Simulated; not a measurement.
# SrCd: geometry relaxation

- system: SrCd (Pm-3m, 2 atoms in the cell)
- method: DFT PBEsol, scalar-relativistic, plane waves, PAW, no spin polarisation

The structure derives from an entry of the Crystallography Open Database. Figures and captions count atoms from 1; the log counts them from 0 in places.

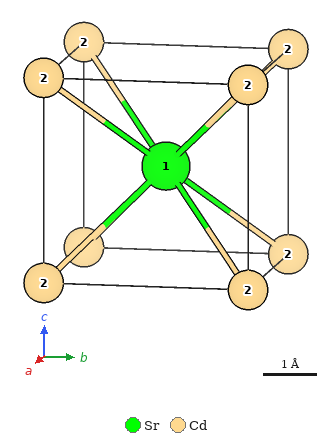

*The input geometry (ball-and-stick view of the cell of the calculation, seen slightly off an axis; atoms are numbered from 1 in the order of the input).*

Near neighbours in the crystal (not all of them lie inside the picture): Sr has 8 Cd at 3.45 Å; Cd has 8 Sr at 3.45 Å.

**Input**
```yaml
crystal:
  lattice:
    - [3.9797979642, 0.0, 0.0]
    - [0.0, 3.9797979642, 0.0]
    - [0.0, 0.0, 3.9797979642]
  atoms:
    - { symbol: Sr, position: [0.5, 0.5, 0.5] }
    - { symbol: Cd, position: [0.0, 0.0, 0.0] }
basis:
  ecutwfc: 420
kpoints:
  mp_grid: { grid: [10, 10, 10] }
hamiltonian:
  xc: pbesol
scf:
  occupations: { method: fermi_dirac, width: 0.15 }
output:
  forces: true
  stress: true
  eigenvalues: true
relax:
  adjacent_minimum: "off"
  f_tol: 0.001
  max_steps: 60
  cell: { stress_tol: 0.01 }
```

Run on 1 thread of Arm Neoverse N1, 16 GiB of memory available, shared host.

Launched with:
```bash
dft run input.yaml --threads 1 --pin off --max-ram 2560MiB --backend cpu --events-out ev --progress --plain --runs-dir out
```

**Output**
```
Engine: dft, aarch64-unknown-linux-gnu
Pseudopotentials: kind: paw
Pseudopotential: Sr, paw, valence charge 10, recommended cutoff 420 eV (normal), Sr.paw
Pseudopotential: Cd, paw, valence charge 20, recommended cutoff 420 eV (normal), Cd.paw
Functional definition: PBEsol
  exchange = pbesol_x
  correlation = pbesol_c
Crystal: 2 atoms, lattice volume = 63.035 Å³
Basis set: ecut = 420 eV, 1237 PW (Γ), exchange–correlation on 54×54×54 points (8 copies of the dense FFT grid, shifted against one another)
Bands: 19, of which v1, the nominal top of the filled ones, is band 15 counted from 1 (14 counted from 0)
Symmetry: 48 space group operations
Space group: Pm-3m (ITA 221), of the structure as read, at distance tolerance 4.0e-5 Å
k-points: 56 of 1000
Non-local potential: Sr, projectors of the file, l = 0: 3, l = 1: 2, l = 2: 2
Non-local potential: Cd, projectors of the file, l = 0: 3, l = 1: 2, l = 2: 2, l = 3: 1
PAW form: soft (Blöchl's): semilocal exchange-correlation on the pseudo side does not see the compensation charge
PAW frozen core: Sr, regenerated for the run's functional, and the local potential with it (the file was generated under x = pbe(κ = 0.804, μ = 0.2195149727645171), c = pbe(β = 0.06672455060314922))
PAW frozen core: Cd, regenerated for the run's functional, and the local potential with it (the file was generated under x = pbe(κ = 0.804, μ = 0.2195149727645171), c = pbe(β = 0.06672455060314922))
PAW one-centre angular grid: Sr, 110 points (default); XC on 64 Gauss nodes
PAW one-centre angular grid: Cd, 590 points (default); XC on 64 Gauss nodes
Initial density: superposition of atomic densities (neutral atoms: chi_scale 0, normalization atom), corrected by the library's trained network
Initial wavefunctions: pseudopotential atomic-orbital guess
Functional: x = pbesol(κ = 0.804, μ = 0.12345679012345678), c = pbesol(β = 0.046)
SCF iter   1: F=—  HF=-11676.959974 eV  |F-HF|=—  |Δ(HF+E_count)|=         —  Δρ=3.02e-3  dr2=4.89e-3  ethr=1.77e-3  ⟨swp⟩=5.8  Hψ=5494  notcnv=0
preconditioner: auto → Kerker (q_TF=auto, 2.411 Å⁻¹)  [metal: Δε(μ)=0.030 eV  Ē_g=12.448 eV  σ=0.150 eV  W_gap=0.05  n_scr=18 (ndim 8)  ℏωp=20.9 eV  f_vac=0.000  D(μ)=1.33/eV (n_scr^D=6)]
SCF iter   2: F=—  HF=-11676.960616 eV  |F-HF|=—  |Δ(HF+E_count)|=   6.43e-4  Δρ=9.63e-4  dr2=5.70e-4  ethr=1.63e-5  ⟨swp⟩=2.9  Hψ=2587  notcnv=0
SCF iter   3: F=—  HF=-11676.960469 eV  |F-HF|=—  |Δ(HF+E_count)|=   1.48e-4  Δρ=3.58e-4  dr2=6.15e-5  ethr=1.90e-6  ⟨swp⟩=2.0  Hψ=1396  notcnv=0
SCF iter   4: F=—  HF=-11676.960452 eV  |F-HF|=—  |Δ(HF+E_count)|=   1.70e-5  Δρ=6.01e-5  dr2=2.62e-6  ethr=2.05e-7  ⟨swp⟩=2.0  Hψ=1831  notcnv=0
SCF iter   5: F=—  HF=-11676.960452 eV  |F-HF|=—  |Δ(HF+E_count)|=   3.00e-7  Δρ=2.67e-5  dr2=3.43e-7  ethr=8.74e-9  ⟨swp⟩=2.9  Hψ=2164  notcnv=0
SCF iter   6: F=-11676.960452 eV  HF=-11676.960452 eV  |F-HF|=2.97e-9  |Δ(HF+E_count)|=   2.14e-8  Δρ=3.69e-6  dr2=7.19e-9  ethr=3.33e-10  ⟨swp⟩=6.9  Hψ=4950  notcnv=0
SCF 1 converged in 6 iterations: F = -11676.960452 eV  dr2 = 7.19e-9
  greatest PAW one-centre occupation: 1.000 electrons in one spin orbital (limit 2), on the Cd atom at site 1 (counted from 0), in its partial waves of l = 0
relax step   1: F+E_penalty+E_count = -11676.96045155 eV  Δ(F+E_penalty+E_count) = +0.000e0 eV  max|allowed force component| = 5.456e-30 eV/Å  Δτ_max = 0.0000 Å  P = +0.079 GPa  Ω = 63.035 Å³  (6 SCF iters, dr2 threshold 1.00e-7 eV, accepted)
Crystal: 2 atoms, lattice volume = 63.157 Å³
Initial density: handed on by an earlier stage of this run
Initial wavefunctions: those handed on with the density
iter 1 solved again at ethr=2.73e-8 eV; its pass at ethr=3.10e-3 eV (dr2=8.19e-6 eV) is discarded
SCF iter   1: F=—  HF=-11676.960465 eV  |F-HF|=—  |Δ(HF+E_count)|=         —  Δρ=1.18e-4  dr2=1.65e-5  ethr=2.73e-8  ⟨swp⟩=2.1  Hψ=5947  notcnv=0
preconditioner: auto → Kerker (q_TF=auto, 2.410 Å⁻¹)  [metal: Δε(μ)=0.030 eV  Ē_g=12.496 eV  σ=0.150 eV  W_gap=0.05  n_scr=18 (ndim 8)  ℏωp=20.9 eV  f_vac=0.000  D(μ)=1.33/eV (n_scr^D=6)]
SCF iter   2: F=—  HF=-11676.960481 eV  |F-HF|=—  |Δ(HF+E_count)|=   1.57e-5  Δρ=5.24e-5  dr2=4.39e-6  ethr=2.73e-8  ⟨swp⟩=2.0  Hψ=1456  notcnv=0
SCF iter   3: F=—  HF=-11676.960479 eV  |F-HF|=—  |Δ(HF+E_count)|=   1.51e-6  Δρ=2.19e-5  dr2=8.66e-7  ethr=1.46e-8  ⟨swp⟩=2.0  Hψ=1206  notcnv=0
SCF iter   4: F=—  HF=-11676.960479 eV  |F-HF|=—  |Δ(HF+E_count)|=   3.26e-7  Δρ=7.18e-6  dr2=3.96e-8  ethr=2.89e-9  ⟨swp⟩=2.0  Hψ=1454  notcnv=0
SCF iter   5: F=-11676.960479 eV  HF=-11676.960479 eV  |F-HF|=1.69e-9  |Δ(HF+E_count)|=   1.08e-8  Δρ=2.43e-6  dr2=3.20e-9  ethr=5.14e-11  ⟨swp⟩=5.0  Hψ=3896  notcnv=0
SCF 2 converged in 5 iterations: F = -11676.960479 eV  dr2 = 3.20e-9
relax step   2: F+E_penalty+E_count = -11676.96047874 eV  Δ(F+E_penalty+E_count) = -2.719e-5 eV  max|allowed force component| = 1.841e-30 eV/Å  Δτ_max = 0.0000 Å  P = +0.025 GPa  Ω = 63.157 Å³  energy of the carried Pulay correction = -1.200e-5 eV  (5 SCF iters, dr2 threshold 1.54e-8 eV, accepted)
Crystal: 2 atoms, lattice volume = 63.213 Å³
iter 1 solved again at ethr=6.04e-9 eV; its pass at ethr=3.10e-3 eV (dr2=1.81e-6 eV) is discarded
SCF iter   1: F=—  HF=-11676.960459 eV  |F-HF|=—  |Δ(HF+E_count)|=         —  Δρ=5.55e-5  dr2=3.56e-6  ethr=6.04e-9  ⟨swp⟩=2.0  Hψ=5943  notcnv=0
preconditioner: auto → Kerker (q_TF=auto, 2.410 Å⁻¹)  [metal: Δε(μ)=0.030 eV  Ē_g=12.493 eV  σ=0.150 eV  W_gap=0.05  n_scr=18 (ndim 8)  ℏωp=20.9 eV  f_vac=0.000  D(μ)=1.33/eV (n_scr^D=6)]
SCF iter   2: F=—  HF=-11676.960478 eV  |F-HF|=—  |Δ(HF+E_count)|=   1.89e-5  Δρ=2.37e-5  dr2=9.33e-7  ethr=6.04e-9  ⟨swp⟩=2.0  Hψ=1456  notcnv=0
SCF iter   3: F=—  HF=-11676.960478 eV  |F-HF|=—  |Δ(HF+E_count)|=   3.23e-7  Δρ=1.02e-5  dr2=1.92e-7  ethr=3.11e-9  ⟨swp⟩=2.0  Hψ=1198  notcnv=0
SCF iter   4: F=—  HF=-11676.960478 eV  |F-HF|=—  |Δ(HF+E_count)|=   7.41e-8  Δρ=3.35e-6  dr2=8.59e-9  ethr=6.40e-10  ⟨swp⟩=2.0  Hψ=1454  notcnv=0
SCF iter   5: F=-11676.960478 eV  HF=-11676.960478 eV  |F-HF|=3.27e-10  |Δ(HF+E_count)|=   2.37e-9  Δρ=1.10e-6  dr2=6.55e-10  ethr=5.01e-12  ⟨swp⟩=5.0  Hψ=4027  notcnv=0
SCF 3 converged in 5 iterations: F = -11676.960478 eV  dr2 = 6.55e-10
relax step   3: F+E_penalty+E_count = -11676.96047755 eV  Δ(F+E_penalty+E_count) = +1.187e-6 eV  max|allowed force component| = 1.446e-30 eV/Å  Δτ_max = 0.0000 Å  P = +0.000 GPa  Ω = 63.213 Å³  energy of the carried Pulay correction = -1.746e-5 eV  (5 SCF iters, dr2 threshold 1.50e-9 eV, accepted)
Initial wavefunctions: pseudopotential atomic-orbital guess (no wavefunctions were taken with the density)
iter 1 solved again at ethr=1.00e-7 eV; its pass at ethr=3.10e-3 eV (dr2=3.01e-5 eV) is discarded
SCF iter   1: F=—  HF=-11676.960486 eV  |F-HF|=—  |Δ(HF+E_count)|=         —  Δρ=3.94e-6  dr2=1.77e-9  ethr=1.00e-7  ⟨swp⟩=4.2  Hψ=9056  notcnv=0
eigensolver tolerance schedule: the retry pair's looser diagonalisation over-reported the residual by 17051.17 of it (diagonalisation noise at 1.23 of the residual, at the tolerance the schedule requests for it); recorded, not acted on — ethr = c·dr2/N_el stays at c = 1.0e-1
preconditioner: auto → Kerker (q_TF=auto, 2.410 Å⁻¹)  [metal: Δε(μ)=0.030 eV  Ē_g=12.491 eV  σ=0.150 eV  W_gap=0.05  n_scr=18 (ndim 8)  ℏωp=20.9 eV  f_vac=0.000  D(μ)=1.33/eV (n_scr^D=6)]
SCF iter   2: F=—  HF=-11676.960496 eV  |F-HF|=—  |Δ(HF+E_count)|=   1.00e-5  Δρ=1.96e-6  dr2=6.28e-10  ethr=5.89e-12  ⟨swp⟩=3.8  Hψ=2864  notcnv=0
SCF iter   3: F=—  HF=-11676.960496 eV  |F-HF|=—  |Δ(HF+E_count)|=  4.55e-10  Δρ=4.87e-7  dr2=1.47e-10  ethr=2.09e-12  ⟨swp⟩=2.0  Hψ=1848  notcnv=0
SCF iter   4: F=—  HF=-11676.960496 eV  |F-HF|=—  |Δ(HF+E_count)|=  2.55e-11  Δρ=1.84e-7  dr2=2.44e-11  ethr=4.89e-13 (applied; sched 1.00e-12)  ⟨swp⟩=2.1  Hψ=1532  notcnv=0
SCF iter   5: F=—  HF=-11676.960496 eV  |F-HF|=—  |Δ(HF+E_count)|=  3.64e-12  Δρ=6.87e-8  dr2=5.66e-12  ethr=8.15e-14 (applied; sched 1.00e-12)  ⟨swp⟩=2.7  Hψ=1896  notcnv=0
SCF iter   6: F=-11676.960496 eV  HF=-11676.960496 eV  |F-HF|=0.00e0  |Δ(HF+E_count)|=  3.64e-12  Δρ=2.44e-8  dr2=1.74e-13  ethr=1.00e-12  ⟨swp⟩=4.0  Hψ=4755  notcnv=0
SCF 4 converged in 6 iterations: F = -11676.960496 eV  dr2 = 1.74e-13
relax step   4: F+E_penalty+E_count = -11676.96049585 eV  Δ(F+E_penalty+E_count) = -1.830e-5 eV  max|allowed force component| = 1.052e-30 eV/Å  Δτ_max = 0.0000 Å  P = +0.000 GPa  Ω = 63.213 Å³  stress off target by 2.80e-5 GPa  SCF on the basis re-selected at this cell (its energy is not comparable with the rows above)  (6 SCF iters)
```

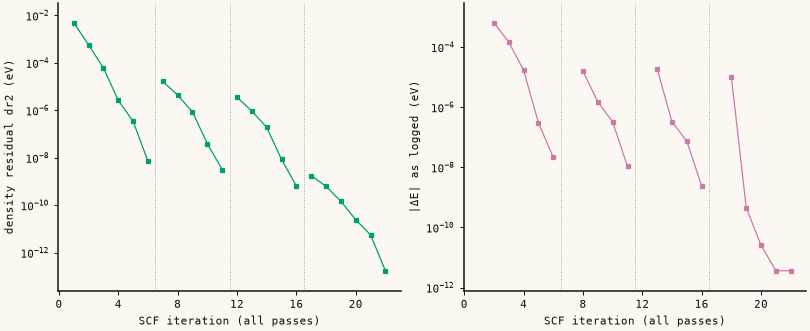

*Convergence of the self-consistent field: density residual dr2 and size of the energy change against the SCF iteration. The dotted lines part the SCF passes of the relaxation: geometry steps, rejected trials and re-solves on a re-selected basis.*

The passes take 6, 5, 5 and 6 iterations.

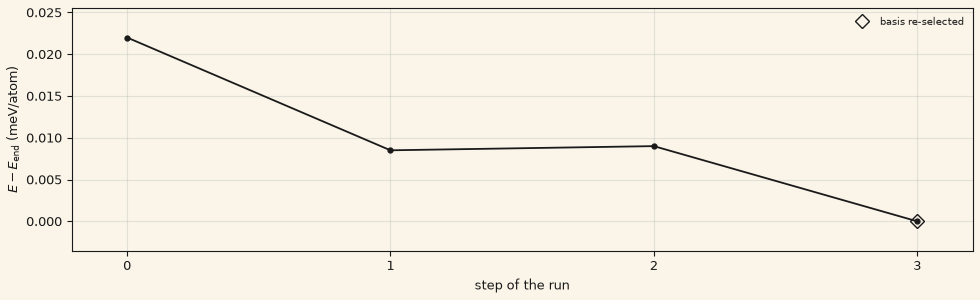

*Progress of the relaxation, step by step (the first geometry is step 0 here and step 1 in the log).*

Over 2 geometry steps the energy falls by next to nothing (0.0 meV per atom). All forces vanish by symmetry, so only the cell relaxes. Pressure: 0.08 GPa at the start and 0.00 GPa at the end. No atom moves by more than 0.005 Å relative to the cell. A last SCF at the same geometry on a re-selected plane-wave basis shifts the energy by next to nothing (0.0 meV per atom).

```
basis re-selected at this cell: Δ(F+E_penalty+E_count) = -1.830e-5 eV, ΔP = -0.000 GPa vs the last step (what re-selecting the basis moved, of the pressure what is left beyond the Pulay correction that the steps carried, after the strain that the cell walked since its last selection, with what the two solves' SCF thresholds leave and, on support functions, any second-order correction that the steps lacked; it is no measure of the basis error at this ecutwfc). This SCF's stress stands 2.80e-5 GPa from its target on what of the cell is left free (relax.cell.stress_tol is 1.00e-2 GPa) and its largest allowed force component is 1.05e-30 eV/Å (relax.f_tol is 1.00e-3 eV/Å): within both
SCF converged after 6 iterations
Free energy (F): -11676.960496 eV
Harris-Foulkes:  -11676.960496 eV  (|F-HF|=0.00e0)
Internal energy: -11676.859500 eV  (E = F + TS)
E sigma→0 (E₀):  -11676.909998 eV
Entropy (-TS):   -0.100996 eV (-50.498 meV/atom)
Fermi energy:    9.245923 eV
--- Per-component energies (eV) ---
  E_band       = -580.444113
  E_kinetic    = 749.430604
  E_local      = -4428.035845  (includes V_loc(G=0)·N_el)
  E_nonlocal   = 237.967668
  E_hartree    = 1910.517691
  E_xc         = -346.819558
  E_vxc        = -382.159405  (∫ρ·V_xc dr)
  E_paw        = -6656.566964  (= ΣΔE_a)
  E_vpaw       = -578.682532  (= ΣTr[D̂ρ^β])
  E_aug_tail   = 0.000011  (compensation charges beyond the density's cutoff)
  E_ewald      = -3143.829414
  E_core_change = 0.476307  (= ΣΔE_core)
  E_smearing   = -0.100996  (= −TS)
  E_closure    = -0.000000  (closes the sum)
  Σ components = -11676.960496   (vs F -11676.960496, Δ=0.00e0)
--- Forces (eV/Å), atoms counted from 1 ---
  atom   1  Sr     0.00000000     0.00000000    -0.00000000
  atom   2  Cd    -0.00000000    -0.00000000     0.00000000
  max |Σ_I F_I| component: 1.58e-30 eV/Å
--- Stress (GPa, compression-positive) ---
        0.000028      -0.000000       0.000000
       -0.000000       0.000028      -0.000000
        0.000000      -0.000000       0.000028
  P = ⅓ Tr σ = 0.0000 GPa (0.000 kbar)
--- Band table (eV; the first three rows and the last of 56) ---
  k-point 0: bands = ["-93.2982", "-54.3697", "-54.3697", "-54.3697", "-26.3653", "-8.3240", "-8.3240", "-8.3240", "0.6299", "0.6299", "0.7890", "0.7890", "0.7890", "3.3796", "10.5938", "10.5938", "13.2867", "13.2867", "13.2867"]
  k-point 1: bands = ["-93.2982", "-54.3697", "-54.3697", "-54.3697", "-26.3640", "-8.3485", "-8.3223", "-8.3223", "0.6327", "0.6472", "0.7859", "0.7859", "0.7902", "3.4991", "10.4097", "10.6252", "12.9413", "12.9413", "13.0288"]
  k-point 2: bands = ["-93.2982", "-54.3699", "-54.3697", "-54.3697", "-26.3607", "-8.4117", "-8.3177", "-8.3177", "0.6400", "0.6926", "0.7778", "0.7778", "0.7933", "3.8493", "9.6888", "10.7119", "12.3868", "12.3868", "13.0440"]
  k-point 55: bands = ["-93.2982", "-54.3701", "-54.3701", "-54.3701", "-26.3272", "-8.5030", "-8.5030", "-8.5030", "0.7074", "0.7074", "0.7074", "0.9270", "0.9270", "8.4383", "8.4383", "8.4383", "8.5098", "13.9164", "13.9164"]
--- Relaxed structure (3 steps of the walk, 3 accepted, 1 SCFs on fresh bases) ---
  F+E_penalty+E_count = -11676.96049585 eV   max|allowed force component| = 1.052e-30 eV/Å   (the final SCF, on the basis selected at the relaxed cell)
  cell:  # Å, volume = 63.2127 Å³
    - [3.983529810120469, -4.3233114897442635e-34, 1.2839532962581572e-34]
    - [-5.6072647860024205e-34, 3.983529810120469, -4.012354050806741e-36]
    - [-8.024708101613482e-36, -4.012354050806741e-36, 3.983529810120469]
  atoms:
    - { symbol: Sr, position: [0.5, 0.5, 0.5] }
    - { symbol: Cd, position: [-4.032721346031271e-36, -7.876408878652489e-38, 1.890338130982962e-37] }
```

**Trajectory as extended XYZ (Å, eV, eV/Å), 4 frames, from step=1 to step=4**
```
2
Lattice="3.9798 0.0000 0.0000 0.0000 3.9798 0.0000 0.0000 0.0000 3.9798" Properties=species:S:1:pos:R:3:forces:R:3 step=1 energy=-11676.96045 pressure_GPa=0.08
Sr    1.9899    1.9899    1.9899    0.0000   0.0000   0.0000
Cd    0.0000    0.0000    0.0000    0.0000   0.0000   0.0000
2
Lattice="3.9824 0.0000 0.0000 0.0000 3.9824 0.0000 0.0000 0.0000 3.9824" Properties=species:S:1:pos:R:3:forces:R:3 step=2 energy=-11676.96048 pressure_GPa=0.02
Sr    1.9912    1.9912    1.9912    0.0000   0.0000   0.0000
Cd    0.0000    0.0000    0.0000    0.0000   0.0000   0.0000
2
Lattice="3.9835 0.0000 0.0000 0.0000 3.9835 0.0000 0.0000 0.0000 3.9835" Properties=species:S:1:pos:R:3:forces:R:3 step=3 energy=-11676.96048 pressure_GPa=0.00
Sr    1.9918    1.9918    1.9918    0.0000   0.0000   0.0000
Cd    0.0000    0.0000    0.0000    0.0000   0.0000   0.0000
2
Lattice="3.9835 0.0000 0.0000 0.0000 3.9835 0.0000 0.0000 0.0000 3.9835" Properties=species:S:1:pos:R:3:forces:R:3 step=4 energy=-11676.96050 pressure_GPa=0.00
Sr    1.9918    1.9918    1.9918    0.0000   0.0000   0.0000
Cd    0.0000    0.0000    0.0000    0.0000   0.0000   0.0000
```

**Summary**

- outcome: converged
- space group (tolerance 0.01 Å): Pm-3m (221)
- electrons treated: 30
- free energy: −11676.9605 eV
- Fermi energy: 9.246 eV
- gap on the k-point mesh: none (metallic)
- pressure: 0.00 GPa
- final volume: 63.21 Å³
- largest force (length of the vector) at the end: under 0.001 eV/Å
- final cell: a = 3.984 Å, b = 3.984 Å, c = 3.984 Å, α = 90.00°, β = 90.00°, γ = 90.00°
- wall time: 27 s
- peak memory: 0.35 GiB

**Remarks**

Results for this metal are sensitive to the k-point mesh.
